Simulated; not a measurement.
# LaOF (R-3m): the host for defect calculations, part 3 of 4

Before any defect goes in: LaOF (R-3m) at rest, and how it screens a charge.

Plane-wave PAW DFT, PBEsol; relaxation of the host's cell and atoms; PAW set soft_1 (the session's first sound run).

So far. Step 3 (Dielectric tensors of the host): The principal values of the electronic dielectric tensor are 3.47, 3.78 and 3.78. The principal values of the static dielectric tensor are 13.46, 15.02 and 15.02.

### Step 5. Defect free supercell relaxed from displaced atoms

This step: plane-wave PAW DFT, PBEsol; relaxation of the defect-free supercell from random displacements, a test of the host's stability; PAW set soft_1.

The input, pristine.rattled/input.yaml:

```yaml
crystal:
  lattice:
    - [-4.0135061892, 6.9515966363, 0.0]
    - [-12.0405185677, 0.0, 0.0]
    - [-2.0067530946, 1.1585994394, 6.6896932345]
  atoms:
    - { symbol: La, position: [0.129120157, 0.0860801046, 0.2252790583] }
    - { symbol: La, position: [0.370879843, 0.2472532287, 0.7747209417] }
    - { symbol: O, position: [0.1884489541, 0.1256326361, 0.869306275] }
    - { symbol: O, position: [0.3115510458, 0.2077006972, 0.130693725] }
    - { symbol: F, position: [0.0644924587, 0.0429949725, 0.6130452477] }
    - { symbol: F, position: [0.4355075413, 0.2903383609, 0.3869547523] }
    - { symbol: La, position: [0.129120157, 0.419413438, 0.2252790583] }
    - { symbol: La, position: [0.370879843, 0.580586562, 0.7747209417] }
    - { symbol: O, position: [0.1884489541, 0.4589659694, 0.869306275] }
    - { symbol: O, position: [0.3115510458, 0.5410340306, 0.130693725] }
    - { symbol: F, position: [0.0644924587, 0.3763283058, 0.6130452477] }
    - { symbol: F, position: [0.4355075413, 0.6236716942, 0.3869547523] }
    - { symbol: La, position: [0.129120157, 0.7527467713, 0.2252790583] }
    - { symbol: La, position: [0.370879843, 0.9139198954, 0.7747209417] }
    - { symbol: O, position: [0.1884489541, 0.7922993028, 0.869306275] }
    - { symbol: O, position: [0.3115510458, 0.8743673639, 0.130693725] }
    - { symbol: F, position: [0.0644924587, 0.7096616391, 0.6130452477] }
    - { symbol: F, position: [0.4355075413, 0.9570050275, 0.3869547523] }
    - { symbol: La, position: [0.629120157, 0.0860801046, 0.2252790583] }
    - { symbol: La, position: [0.870879843, 0.2472532287, 0.7747209417] }
    - { symbol: O, position: [0.6884489542, 0.1256326361, 0.869306275] }
    - { symbol: O, position: [0.8115510458, 0.2077006972, 0.130693725] }
    - { symbol: F, position: [0.5644924587, 0.0429949725, 0.6130452477] }
    - { symbol: F, position: [0.9355075413, 0.2903383609, 0.3869547523] }
    - { symbol: La, position: [0.629120157, 0.419413438, 0.2252790583] }
    - { symbol: La, position: [0.870879843, 0.580586562, 0.7747209417] }
    - { symbol: O, position: [0.6884489542, 0.4589659694, 0.869306275] }
    - { symbol: O, position: [0.8115510458, 0.5410340306, 0.130693725] }
    - { symbol: F, position: [0.5644924587, 0.3763283058, 0.6130452477] }
    - { symbol: F, position: [0.9355075413, 0.6236716942, 0.3869547523] }
    - { symbol: La, position: [0.629120157, 0.7527467713, 0.2252790583] }
    - { symbol: La, position: [0.870879843, 0.9139198954, 0.7747209417] }
    - { symbol: O, position: [0.6884489542, 0.7922993028, 0.869306275] }
    - { symbol: O, position: [0.8115510458, 0.8743673639, 0.130693725] }
    - { symbol: F, position: [0.5644924587, 0.7096616391, 0.6130452477] }
    - { symbol: F, position: [0.9355075413, 0.9570050275, 0.3869547523] }
basis:
  ecutwfc: 420
  xc_grid: 2
hamiltonian:
  xc: pbesol
  pseudopotentials: { kind: paw, paw: { folder: soft_1 }, xc_functional: pbe }
kpoints:
  mp_grid: { grid: [1, 1, 1] }
scf:
  occupations: { method: fermi_dirac, width: 0.01 }
  max_iter: 100
  lower_state_search: "off"
output:
  forces: true
relax:
  f_tol: 0.015
  max_steps: 120
  random_displacement: { amplitude: 0.06, seed: 4882 }
checkpoint:
  write: "../pristine.rattled.run"
  compress: false
  write_wavefunctions: false
  write_every: 100000
```

On the command line:

```bash
> dft run input.yaml --threads 4 --pin off --max-ram 17899MiB --backend cpu --events-out ev --progress --plain --runs-dir out
```

Numbers of over 12 decimals in the logs are rounded to 6 here.

The log of the run:

```text
[...]
Crystal: 36 atoms, lattice volume = 559.933 Å³
Basis set: ecut = 420 eV, 10939 PW (Γ), exchange–correlation on 108×162×96 points (8 copies of the dense FFT grid, shifted against one another)
Bands: 180, of which v1, the nominal top of the filled ones, is band 144 counted from 1 (143 counted from 0)
Symmetry: 1 space group operations
k-points: 1
[...]
SCF iter   1: F=—  HF=-90448.242795 eV  |F-HF|=—  |Δ(HF+E_count)|=         —  Δρ=4.30e-1  dr2=1.62e3  ethr=3.10e-3  ⟨swp⟩=9.0  Hψ=927  notcnv=0
[...]
SCF iter  14: F=-90347.365724 eV  HF=-90347.365723 eV  |F-HF|=1.18e-6  |Δ(HF+E_count)|=   8.63e-6  Δρ=1.31e-5  dr2=1.07e-6  ethr=1.95e-9  ⟨swp⟩=4.0  Hψ=603  notcnv=0
SCF 1 converged in 14 iterations: F = -90347.365724 eV  dr2 = 1.07e-6
[...]
relax step   1: F+E_penalty+E_count = -90347.36572372 eV  Δ(F+E_penalty+E_count) = +0.000e0 eV  max|allowed force component| = 1.312e0 eV/Å  Δτ_max = 0.0000 Å  (14 SCF iters, dr2 threshold 5.63e-6 eV, accepted)
[...]
relax step   2: F+E_penalty+E_count = -90346.65634208 eV  Δ(F+E_penalty+E_count) = +7.094e-1 eV  max|allowed force component| = 2.007e0 eV/Å  Δτ_max = 0.1945 Å  (8 SCF iters, dr2 threshold 1.00e-4 eV, rejected (line search))
relax step   3: F+E_penalty+E_count = -90347.92276499 eV  Δ(F+E_penalty+E_count) = -5.570e-1 eV  max|allowed force component| = 1.900e-1 eV/Å  Δτ_max = 0.0801 Å  (10 SCF iters, accepted)
relax step   4: F+E_penalty+E_count = -90347.89667732 eV  Δ(F+E_penalty+E_count) = +2.609e-2 eV  max|allowed force component| = 2.440e-1 eV/Å  Δτ_max = 0.0479 Å  (7 SCF iters, dr2 threshold 2.26e-6 eV, rejected (line search))
relax step   5: F+E_penalty+E_count = -90347.94196809 eV  Δ(F+E_penalty+E_count) = -1.920e-2 eV  max|allowed force component| = 2.541e-2 eV/Å  Δτ_max = 0.0234 Å  (8 SCF iters, accepted)
relax step   6: F+E_penalty+E_count = -90347.94281899 eV  Δ(F+E_penalty+E_count) = -8.509e-4 eV  max|allowed force component| = 1.718e-2 eV/Å  Δτ_max = 0.0059 Å  (6 SCF iters, accepted)
relax step   7: F+E_penalty+E_count = -90347.94275968 eV  Δ(F+E_penalty+E_count) = +5.931e-5 eV  max|allowed force component| = 1.617e-2 eV/Å  Δτ_max = 0.0036 Å  (5 SCF iters, rejected (line search))
SCF iter   1: F=—  HF=-90347.942387 eV  |F-HF|=—  |Δ(HF+E_count)|=         —  Δρ=1.89e-4  dr2=1.58e-4  ethr=6.36e-7  ⟨swp⟩=3.0  Hψ=359  notcnv=0  defer=30
[...]
SCF iter   5: F=-90347.942956 eV  HF=-90347.942956 eV  |F-HF|=2.33e-10  |Δ(HF+E_count)|=   1.03e-8  Δρ=2.70e-6  dr2=4.43e-8  ethr=3.47e-11  ⟨swp⟩=4.0  Hψ=615  notcnv=0
SCF 8 converged in 5 iterations: F = -90347.942956 eV  dr2 = 4.43e-8
relax step   8: F+E_penalty+E_count = -90347.94295633 eV  Δ(F+E_penalty+E_count) = -1.373e-4 eV  max|allowed force component| = 4.376e-3 eV/Å  Δτ_max = 0.0018 Å  (5 SCF iters, accepted)
[...]
the band table was solved once a step of the walk had ended and its energy, with any forces and stress, was formed, with the checks that follow a solve (1087 applications of the Hamiltonian). They found nothing against the state; [...]
SCF converged after 5 iterations
Free energy (F): -90347.942956 eV
[...]
Internal energy: -90347.942956 eV  (E = F + TS)
E sigma→0 (E₀):  -90347.942956 eV
Fermi energy:    10.566019 eV
[...]
--- Forces (eV/Å), atoms counted from 1 ---
  atom   1  La     0.00175166     0.00167041    -0.00038924
  atom   2  La    -0.00035315     0.00079392    -0.00075945
  atom   3  O     -0.00205555    -0.00024445     0.00273029
  atom   4  O      0.00006861     0.00064046     0.00107930
  atom   5  F     -0.00283774     0.00115384     0.00011249
  atom   6  F     -0.00094618    -0.00005210     0.00005138
  atom   7  La    -0.00251011    -0.00194829    -0.00005890
  atom   8  La    -0.00103689    -0.00075086     0.00377326
  atom   9  O      0.00022643    -0.00063095    -0.00238567
  atom  10  O      0.00017626    -0.00040825    -0.00097345
  atom  11  F      0.00085746    -0.00028442     0.00001621
  atom  12  F      0.00129339     0.00108206     0.00075909
  atom  13  La    -0.00066306    -0.00079982    -0.00149626
  atom  14  La     0.00311830    -0.00049523     0.00359201
  atom  15  O     -0.00054113     0.00044360    -0.00376583
  atom  16  O      0.00242972    -0.00015062     0.00007442
  atom  17  F      0.00029281    -0.00033953    -0.00133981
  atom  18  F      0.00135717    -0.00127522    -0.00195807
  atom  19  La     0.00213671     0.00104376     0.00110713
  atom  20  La     0.00247063    -0.00011785     0.00060805
  atom  21  O     -0.00090654    -0.00131156    -0.00122483
  atom  22  O      0.00166514    -0.00035717    -0.00144121
  atom  23  F      0.00038184    -0.00150039    -0.00257637
  atom  24  F      0.00088909    -0.00049309    -0.00109029
  atom  25  La    -0.00269205    -0.00026722    -0.00079842
  atom  26  La    -0.00009495    -0.00199069     0.00269382
  atom  27  O     -0.00188245     0.00042531    -0.00023734
  atom  28  O      0.00103074     0.00066639    -0.00070430
  atom  29  F     -0.00007925     0.00120691     0.00169345
  atom  30  F      0.00128712     0.00016949     0.00025549
  atom  31  La    -0.00234140    -0.00075939    -0.00437646
  atom  32  La     0.00388174     0.00063250     0.00295321
  atom  33  O     -0.00252304     0.00075262     0.00067973
  atom  34  O     -0.00104117     0.00168418     0.00286908
  atom  35  F     -0.00080807     0.00088817    -0.00025649
  atom  36  F     -0.00200729     0.00090618     0.00075428
  max |Σ_I F_I| component: 2.97e-5 eV/Å
--- Band table (eV) ---
[...]
--- Relaxed structure (8 steps of the walk, 5 accepted, 0 SCFs on fresh bases) ---
  F+E_penalty+E_count = -90347.94295633 eV   max|allowed force component| = 4.376e-3 eV/Å
  atoms:
    - { symbol: La, position: [0.130407, 0.084519, 0.226090] }
    - { symbol: La, position: [0.370815, 0.248690, 0.775902] }
    - { symbol: O, position: [0.190334, 0.124396, 0.870479] }
    - { symbol: O, position: [0.310869, 0.208791, 0.131315] }
    - { symbol: F, position: [0.064524, 0.042927, 0.613404] }
    - { symbol: F, position: [0.436691, 0.290113, 0.388479] }
    - { symbol: La, position: [0.130460, 0.417813, 0.226104] }
    - { symbol: La, position: [0.370837, 0.582018, 0.775886] }
    - { symbol: O, position: [0.190371, 0.457712, 0.870700] }
    - { symbol: O, position: [0.310935, 0.542103, 0.131419] }
    - { symbol: F, position: [0.064616, 0.376388, 0.613496] }
    - { symbol: F, position: [0.436582, 0.623589, 0.388471] }
    - { symbol: La, position: [0.130430, 0.751172, 0.226091] }
    - { symbol: La, position: [0.370861, 0.915369, 0.775857] }
    - { symbol: O, position: [0.190370, 0.791036, 0.870748] }
    - { symbol: O, position: [0.310900, 0.875543, 0.131404] }
    - { symbol: F, position: [0.064599, 0.709668, 0.613596] }
    - { symbol: F, position: [0.436733, 0.956894, 0.388645] }
    - { symbol: La, position: [0.630439, 0.084514, 0.226056] }
    - { symbol: La, position: [0.870836, 0.248715, 0.775871] }
    - { symbol: O, position: [0.690386, 0.124420, 0.870668] }
    - { symbol: O, position: [0.810941, 0.208820, 0.131434] }
    - { symbol: F, position: [0.564672, 0.042999, 0.613649] }
    - { symbol: F, position: [0.936716, 0.290191, 0.388624] }
    - { symbol: La, position: [0.630426, 0.417819, 0.226115] }
    - { symbol: La, position: [0.870854, 0.582020, 0.775893] }
    - { symbol: O, position: [0.690362, 0.457691, 0.870599] }
    - { symbol: O, position: [0.810884, 0.542129, 0.131421] }
    - { symbol: F, position: [0.564499, 0.376375, 0.613378] }
    - { symbol: F, position: [0.936670, 0.623578, 0.388511] }
    - { symbol: La, position: [0.630415, 0.751154, 0.226132] }
    - { symbol: La, position: [0.870821, 0.915378, 0.775879] }
    - { symbol: O, position: [0.690328, 0.791008, 0.870579] }
    - { symbol: O, position: [0.810824, 0.875484, 0.131252] }
    - { symbol: F, position: [0.564543, 0.709641, 0.613471] }
    - { symbol: F, position: [0.936615, 0.956803, 0.388396] }
```

Run time: 23 s. Hardware: 4 threads of Arm Neoverse V1, shared host; peak memory 0.72 GiB.

The steps of the relaxation:

| step | energy less that of the first step (eV) | largest force component (eV/Å) |
| --- | --- | --- |
| 1 | 0.0000 | 1.3121 |
| 2 | 0.7094 | 2.0067 |
| 3 | -0.5570 | 0.1900 |
| 4 | -0.5310 | 0.2440 |
| 5 | -0.5762 | 0.0254 |
| 6 | -0.5771 | 0.0172 |
| 7 | -0.5770 | 0.0162 |
| 8 | -0.5772 | 0.0044 |

Relaxation steps 2, 4, 7 were tried and not accepted.

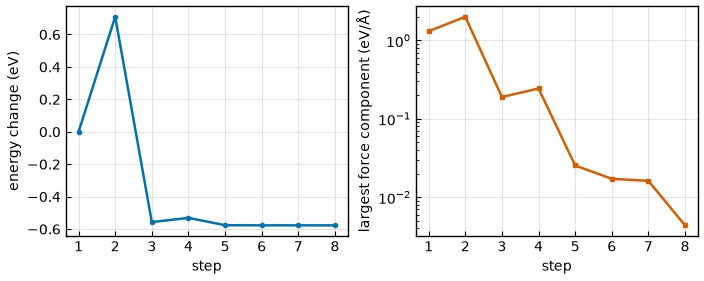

Energy and largest force along the relaxation.

The atoms that moved most (Å, from the sites as typed, ahead of the random displacement, the mean shift of all atoms taken out):

| atom | dx | dy | dz | length |
| --- | --- | --- | --- | --- |
| La20 | -0.016 | -0.004 | 0.001 | 0.017 |
| La7 | 0.016 | 0.005 | -0.001 | 0.017 |
| La32 | -0.016 | -0.005 | 0.001 | 0.017 |
| La25 | 0.016 | 0.005 | -0.001 | 0.017 |
| La31 | 0.016 | 0.004 | -0.001 | 0.017 |
| La14 | -0.016 | -0.004 | 0.001 | 0.017 |
| La26 | -0.016 | -0.004 | 0.001 | 0.016 |
| La13 | 0.016 | 0.005 | -0.001 | 0.016 |

Final coordinates:

```xyz
36
Lattice="-4.0135 6.9516 0.0000 -12.0405 0.0000 0.0000 -2.0068 1.1586 6.6897" Properties=species:S:1:pos:R:3 pbc="T T T"
La   -1.9947    1.1685    1.5125
La   -6.0397    3.4767    5.1905
O    -4.0085    2.3317    5.8232
O    -4.0251    2.3132    0.8785
F    -2.0068    1.1592    4.1035
F    -6.0254    3.4858    2.5988
La   -6.0080    1.1689    1.5126
La  -10.0532    3.4769    5.1904
O    -8.0224    2.3322    5.8247
O    -8.0389    2.3138    0.8792
F    -6.0224    1.1600    4.1041
F   -10.0401    3.4850    2.5988
La  -10.0217    1.1686    1.5125
La  -14.0669    3.4770    5.1902
O   -12.0359    2.3322    5.8250
O   -12.0535    2.3135    0.8791
F   -10.0354    1.1600    4.1048
F   -14.0542    3.4863    2.5999
La   -4.0015    4.6445    1.5122
La   -8.0468    6.9526    5.1903
O    -6.0162    5.8080    5.8245
O    -6.0328    5.7896    0.8793
F    -4.0155    4.6363    4.1051
F    -8.0334    6.9619    2.5998
La   -8.0147    4.6444    1.5126
La  -12.0600    6.9528    5.1905
O   -10.0287    5.8078    5.8240
O   -10.0457    5.7892    0.8792
F    -8.0283    4.6348    4.1033
F   -12.0472    6.9615    2.5990
La  -12.0282    4.6444    1.5128
La  -16.0737    6.9525    5.1904
O   -14.0418    5.8075    5.8239
O   -14.0589    5.7886    0.8780
F   -12.0413    4.6352    4.1039
F   -16.0589    6.9610    2.5982
```

The relaxation ends 16 meV an atom lower than the displaced start, with a largest force component of 0.0044 eV/Å.

### Step 6. Host on a dense mesh

This step: plane-wave PAW DFT, PBEsol; single point of the defect-free host, a test of the k-point sampling; PAW set soft_1.

System of this step: LaOF (R-3m). It takes space group R-3m (No. 166, trigonal). The conventional cell has a = 4.014 Å, b = 4.014 Å, c = 20.069 Å, α = 90.00°, β = 90.00°, γ = 120.00°. Nearest to La lie 4 O at 2.38 to 2.40 Å and 4 F at 2.56 to 2.59 Å. Nearest to O lie 4 La at 2.38 to 2.40 Å. Nearest to F lie 4 La at 2.56 to 2.59 Å. Farther neighbours and most contacts between anions are not listed.

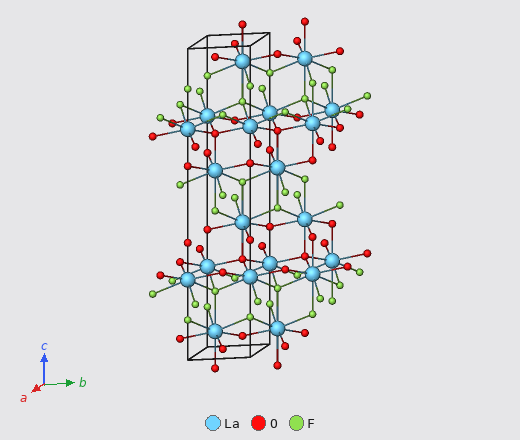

The cell of this step (lanthanum blue, oxygen red, fluorine green). 1×2×1 conventional cells are drawn. Some periodic images of atoms are drawn too.

The input, dense/input.yaml:

```yaml
crystal:
  lattice:
    - [2.0067530946, 1.1585994394, 6.6896932345]
    - [-2.0067530946, 1.1585994394, 6.6896932345]
    - [0.0, -2.3171988788, 6.6896932345]
  atoms:
    - { symbol: La, position: [0.7417596861, 0.7417596861, 0.7417596861] }
    - { symbol: La, position: [0.2582403139, 0.2582403139, 0.2582403139] }
    - { symbol: O, position: [0.6231020917, 0.6231020917, 0.6231020917] }
    - { symbol: O, position: [0.3768979083, 0.3768979083, 0.3768979083] }
    - { symbol: F, position: [0.8710150826, 0.8710150826, 0.8710150826] }
    - { symbol: F, position: [0.1289849174, 0.1289849174, 0.1289849174] }
basis:
  ecutwfc: 420
  xc_grid: 2
hamiltonian:
  xc: pbesol
  pseudopotentials: { kind: paw, paw: { folder: soft_1 }, xc_functional: pbe }
kpoints:
  mp_grid: { grid: [8, 8, 8] }
scf:
  occupations: { method: fermi_dirac, width: 0.01 }
  max_iter: 100
  lower_state_search: "off"
checkpoint:
  write: "../dense.run"
  compress: false
  write_wavefunctions: false
  write_every: 100000
```

The log of the run:

```text
[...]
Crystal: 6 atoms, lattice volume = 93.322 Å³
Basis set: ecut = 420 eV, 1817 PW (Γ), FFT grids on a1−a3, a2−a3, a3, exchange–correlation on 54×54×96 points (8 copies of the dense FFT grid, shifted against one another)
Bands: 30, of which v1, the nominal top of the filled ones, is band 24 counted from 1 (23 counted from 0)
Symmetry: 12 space group operations
[...]
k-points: 65 of 512
[...]
SCF iter   1: F=—  HF=-15074.488115 eV  |F-HF|=—  |Δ(HF+E_count)|=         —  Δρ=4.06e-1  dr2=2.33e2  ethr=3.10e-3  ⟨swp⟩=6.4  Hψ=8481  notcnv=0
[...]
SCF iter  12: F=-15058.122265 eV  HF=-15058.122265 eV  |F-HF|=2.45e-8  |Δ(HF+E_count)|=   2.01e-7  Δρ=4.46e-6  dr2=2.25e-8  ethr=2.08e-10  ⟨swp⟩=16.9  Hψ=11470  notcnv=0
SCF 1 converged in 12 iterations: F = -15058.122265 eV  dr2 = 2.25e-8
[...]
SCF converged after 12 iterations
Free energy (F): -15058.122265 eV
[...]
Internal energy: -15058.122265 eV  (E = F + TS)
E sigma→0 (E₀):  -15058.122265 eV
Fermi energy:    10.527925 eV
[...]
```

Run time: 4.5 s. Hardware: 4 threads; peak memory 0.48 GiB; 17 s of CPU time.

(Continued in part 4 of 4.)

[Logs are printed without paths, hosts, clocks, repeated set-up lines and the standing remarks that a program may print on its own settings, such as how far it seeks lower states.]

[Hosts, paths, dates, database ids (printed as entryN), source tags and the programs' standing remarks are cut or masked in the printed files.]

[Runs of the host that timed out are not shown.]

[For some hosts the program warned that the k-mesh of the response run may be too coarse for force constants and the static dielectric constant; such warnings are not always shown.]
